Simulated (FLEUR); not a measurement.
# InPd: 5 runs along one coordinate

System: InPd (Pm-3m, 2 atoms in the cell).
Method: Kohn-Sham DFT of a periodic cell, AM05, all-electron, no spin polarisation (FLEUR MaX-R8.1 (later development tree)).

The 5 runs differ only in the geometry, by an even scaling of the cell at fixed fractional positions. The structure derives from a Materials Project entry.

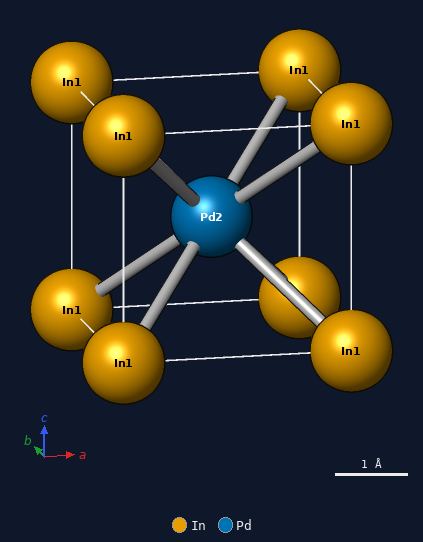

Figure 1. The structure of run 3 (ball-and-stick view of the cell of the calculation, seen slightly off an axis; atoms are numbered from 1 in the order of the input).

## Input of run 3
```
<?xml version="1.0" encoding="UTF-8" standalone="no"?>
<fleurInput fleurInputVersion="0.39">
   <comment>
      InPd                                                                                                
   </comment>
   <calculationSetup>
      <cutoffs Kmax="4.3" Gmax="13.3" GmaxXC="13.3" numbands="0"/>
      <scfLoop itmax="60" minDistance="0.00001" maxIterBroyd="15" imix="Anderson" alpha="0.05" precondParam="0.0" spinf="2.0" sdNocoIR="T"/>
      <coreElectrons ctail="T" frcor="F" kcrel="0" coretail_lmax="0"/>
      <xcFunctional name="LibXC" relativisticCorrections="F">
         <LibXCName exchange="gga_x_am05" correlation="gga_c_am05"/>
      </xcFunctional>
      <magnetism jspins="1"/>
      <soc l_soc="F" theta="0.0" phi="0.0" spav="F"/>
      <expertModes spex="0" secvar="F"/>
      <geometryOptimization l_f="F" forcealpha="1.0" forcemix="BFGS" epsdisp="0.00001" epsforce="0.00001"/>
      <ldaU l_linMix="F" mixParam="0.05" spinf="1.0"/>
   </calculationSetup>
   <cell>
      <bzIntegration valenceElectrons="39.0" mode="hist" fermiSmearingEnergy="0.00183747">
         <kPointListSelection listName="default-1"/>
         <!-- k-points included here -->
         <xi:include xmlns:xi="http://www.w3.org/2001/XInclude" href="kpts.xml"> </xi:include>
      </bzIntegration>
      <!-- symmetry operations included here -->
      <xi:include xmlns:xi="http://www.w3.org/2001/XInclude" href="sym.xml"> </xi:include>
      <bulkLattice scale="1.0000000000">
         <bravaisMatrix>
            <row-1>    6.1829661454471232     0.0000000000000000     0.0000000000000000</row-1>
            <row-2>    0.0000000000000000     6.1829661454471232     0.0000000000000000</row-2>
            <row-3>    0.0000000000000000     0.0000000000000000     6.1829661454471232</row-3>
         </bravaisMatrix>
      </bulkLattice>
   </cell>
   <atomSpecies>
      <species name="Indium (In)" element="In" atomicNumber="49">
         <mtSphere radius="2.28" gridPoints="777" logIncrement="0.017"/>
         <atomicCutoffs lmax="9" lnonsphr="9"/>
         <electronConfig flipSpins="F">
            <coreConfig>(1s1/2) (2s1/2) (2p1/2) (2p3/2) (3s1/2) (3p1/2) (3p3/2) (3d3/2) (3d5/2)</coreConfig>
            <valenceConfig>(4s1/2) (4p1/2) (4p3/2) (5s1/2) (4d3/2) (4d5/2) (5p1/2) (5p3/2)</valenceConfig>
            <stateOccupation state="(5p1/2)" spinUp="0.166667" spinDown="0.166667"/>
            <stateOccupation state="(5p3/2)" spinUp="0.333333" spinDown="0.333333"/>
         </electronConfig>
         <energyParameters s="5" p="5" d="4" f="4"/>
         <lo type="SCLO" l="0" n="4" eDeriv="0"/>
         <lo type="SCLO" l="1" n="4" eDeriv="0"/>
         <lo type="SCLO" l="1" n="4" eDeriv="1"/>
         <lo type="SCLO" l="2" n="4" eDeriv="2"/>
         <lo type="SCLO" l="3" n="4" eDeriv="2"/>
      </species>
      <species name="Palladium (Pd)" element="Pd" atomicNumber="46">
         <mtSphere radius="2.53" gridPoints="863" logIncrement="0.015"/>
         <atomicCutoffs lmax="10" lnonsphr="10"/>
         <electronConfig flipSpins="F">
            <coreConfig>(1s1/2) (2s1/2) (2p1/2) (2p3/2) (3s1/2) (3p1/2) (3p3/2) (3d3/2) (3d5/2)</coreConfig>
            <valenceConfig>(4s1/2) (4p1/2) (4p3/2) (5s1/2) (4d3/2) (4d5/2)</valenceConfig>
            <stateOccupation state="(5s1/2)" spinUp="0.500000" spinDown="0.500000"/>
            <stateOccupation state="(4d3/2)" spinUp="1.800000" spinDown="1.800000"/>
            <stateOccupation state="(4d5/2)" spinUp="2.700000" spinDown="2.700000"/>
         </electronConfig>
         <energyParameters s="5" p="5" d="4" f="4"/>
         <lo type="SCLO" l="0" n="4" eDeriv="0"/>
         <lo type="SCLO" l="1" n="4" eDeriv="0"/>
         <lo type="SCLO" l="1" n="4" eDeriv="1"/>
         <lo type="SCLO" l="2" n="4" eDeriv="2"/>
         <lo type="SCLO" l="3" n="4" eDeriv="2"/>
      </species>
   </atomSpecies>
   <atomGroups>
      <atomGroup species="Indium (In)">
         <relPos label="                   1">.0000000000 .0000000000 .0000000000</relPos>
         <force calculate="T" relaxXYZ="TTT"/>
      </atomGroup>
      <atomGroup species="Palladium (Pd)">
         <relPos label="                   2">1.000/2.000 1.000/2.000 1.000/2.000</relPos>
         <force calculate="T" relaxXYZ="TTT"/>
      </atomGroup>
   </atomGroups>
   <output dos="F" band="F" slice="F">
      <checks vchk="F" cdinf="F"/>
      <bandDOS minEnergy="-.5*Htr" maxEnergy="0.5*Htr" sigma="0.015" storeEVData="T"/>
      <vacuumDOS vacdos="F" integ="F" star="F" nstars="0" locx1="0.0" locy1="0.0" locx2="0.0" locy2="0.0" nstm="0" tworkf="0.0"/>
      <unfoldingBand unfoldBand="F" supercellX="1" supercellY="1" supercellZ="1"/>
      <plotting iplot="0" polar="F">
         <plot TwoD="T" vec1="  1.0  0.0  0.0" vec2="  0.0  1.0  0.0" vec3="  0.0  0.0  1.0" zero="  0.0  0.0  0.0" file="plot"/>
      </plotting>
      <chargeDensitySlicing numkpt="0" minEigenval="0.0" maxEigenval="0.0" nnne="0" pallst="F"/>
      <specialOutput eonly="F"/>
      <moessbauerParams electricFieldGradient="T" isomerShift="T" coreHyperfine="T" valenceHyperfine="T"/>
      <magneticCircularDichroism mcd="F" energyLo="-10.0" energyUp="0.0"/>
   </output>
  <!-- We include the file relax.xml here to enable relaxations (see documentation) -->
  <xi:include xmlns:xi="http://www.w3.org/2001/XInclude" href="relax.xml"> <xi:fallback/> </xi:include>
</fleurInput>
```

Command:
```bash
inpgen -f crystal.txt -profile fastHighL; fleur_MPI
```

Lattice vectors (Å) and fractional positions of run 3:
```
   3.271885    0.000000    0.000000
   0.000000    3.271885    0.000000
   0.000000    0.000000    3.271885
In  0.000000  0.000000  0.000000
Pd  0.500000  0.500000  0.500000
```

Run 4 has the same physical settings and fractional positions; its lattice vectors (Å) are:
```
   3.314941    0.000000    0.000000
   0.000000    3.314941    0.000000
   0.000000    0.000000    3.314941
```

## Results, with one run withheld

```csv
run,volume per atom (Å³),"free energy per atom, from the lowest run given (meV)"
1,16.462,8.43
2,16.813,0.00
3,17.513,3.07
4,18.214,?
5,18.564,44.94
```

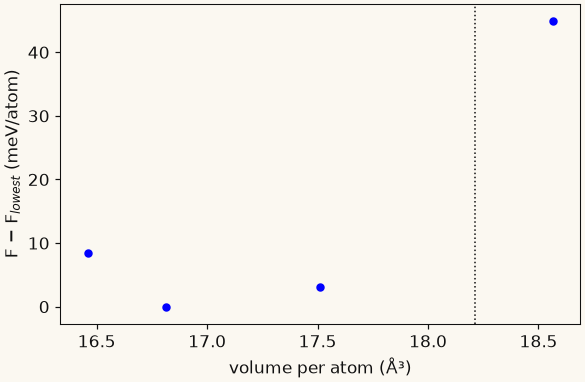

Figure 2. Free energy per atom of the runs given; the dotted line marks run 4.

Estimate the energy of run 4 from the others.

A quadratic polynomial in V^(−2/3) (the Birch–Murnaghan form), fitted to the 4 runs given, misses them by at most 0.27 meV per atom. With x = V^(−2/3) − 0.14945 Å⁻², it reads F = −0.2225 − 1870.9 x + 6.9806e+05 x² (meV per atom). At run 4 it gives 26.55 meV per atom, and the run itself gives 26.74. The fit has its minimum at 17.078 Å³ per atom, where V d²F/dV² gives 132 GPa: the bulk modulus at this level, since symmetry fixes the shape and the positions.

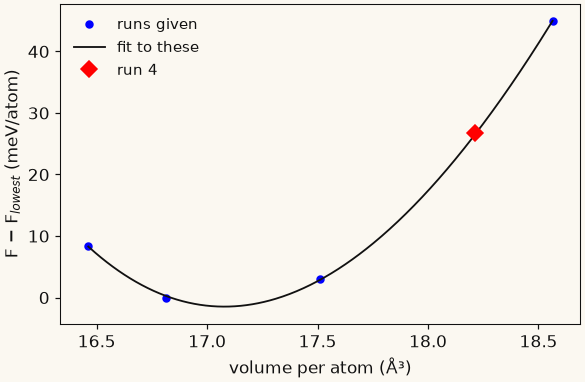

Figure 3. The fit and the withheld run.

## Output (run 4)
```
Welcome to FLEUR        (www.flapw.de)
      MaX-Release 8.1          (www.max-centre.eu)
 func_ids         135         120         135         120
The functional 'Armiento & Mattsson 05' is an exchange functional, it belongs to the 'GGA' family and is defined in the reference(s):
[1] R. Armiento and A. E. Mattsson.,  Phys. Rev. B 72, 085108 (2005)
[2] A. E. Mattsson, R. Armiento, J. Paier, G. Kresse, J. M. Wills, and T. R. Mattsson.,  J. Chem. Phys. 128, 084714 (2008)
The functional 'Armiento & Mattsson 05' is a correlation functional, it belongs to the 'GGA' family and is defined in the reference(s):
[1] R. Armiento and A. E. Mattsson.,  Phys. Rev. B 72, 085108 (2005)
[2] A. E. Mattsson, R. Armiento, J. Paier, G. Kresse, J. M. Wills, and T. R. Mattsson.,  J. Chem. Phys. 128, 084714 (2008)
 Using same functional for VXC and EXC

 ========== k-point set info ==========
 Selected k-point list: default-1
 k-point list type: mesh
 8 x 8 x 8
 Number of k points: 35

 ------------Calculation Setup---------------------------
 Number of MPI-tasks      :            1
 Number of PE/node        :            1
 Number of OMP-threads    :            1
 Most efficient MPI parallelization for:
           1           5           7          35
 Additional eigenvalue parallelization possible
 Number of basis functions:          412
 Approximate size of matrices (H+S) per k-point:         0.003 GB
 --------------------------------------------------------

 Iteration:     1   Distance:       7.31471573 me/bohr^3

 Iteration:     2   Distance:       6.63961214 me/bohr^3

 Iteration:     3   Distance:       3.33747382 me/bohr^3

 Iteration:     4   Distance:       1.55958143 me/bohr^3

 Iteration:     5   Distance:       0.96404687 me/bohr^3

 Iteration:     6   Distance:       0.32273036 me/bohr^3

 Iteration:     7   Distance:       0.14987904 me/bohr^3

 Iteration:     8   Distance:       0.07580725 me/bohr^3

 Iteration:     9   Distance:       0.01080615 me/bohr^3

 Iteration:    10   Distance:       0.01019063 me/bohr^3

 Iteration:    11   Distance:       0.00122311 me/bohr^3

 Iteration:    12   Distance:       0.00082524 me/bohr^3

 Iteration:    13   Distance:       0.00012739 me/bohr^3

 Iteration:    14   Distance:       0.00002882 me/bohr^3

 Iteration:    15   Distance:       0.00000840 me/bohr^3

 ********************************************************************
 Run finished successfully
 Stop message:
   all done
 ********************************************************************
```

Cost: 5 timed runs behind this (AM05 equation of state; inputs of 2 atoms) took 34 to 44 s of wall time each (median 38 s), on one thread of Arm Neoverse V1. The hosts were shared, so the times are rough.
